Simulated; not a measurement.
# Spin waves in GdZn

GdZn in the cubic space group Pm3̄m, a = 3.618 Å. Magnons computed with PBEsol with a Hubbard term (U − J = 6.0 eV on Gd, a chosen value on which the result depends), from exchange couplings between the atomic moments.

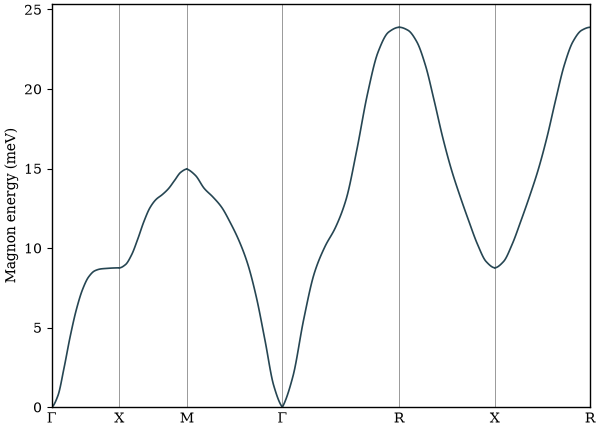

The order computed is ferromagnetic, with moments of 7.28 μB on Gd. It is the lowest of the few orders that were tried for this material, which needn't be the order found in nature. The one branch reaches up to 23.9 meV, at R. The calculation is adiabatic: no gap from magnetic anisotropy, and no damping, which in a metal can wash out the upper branches.

Measured cost: 2.2 min on 4 threads of Arm Neoverse V1, shared host (SCF, exchange couplings and bands, from a saved state, PBEsol+U, spin-polarised, GdZn, 2 atoms, k-mesh 12×12×12, cutoff 420 eV). The earlier runs whose files it reads are not counted.
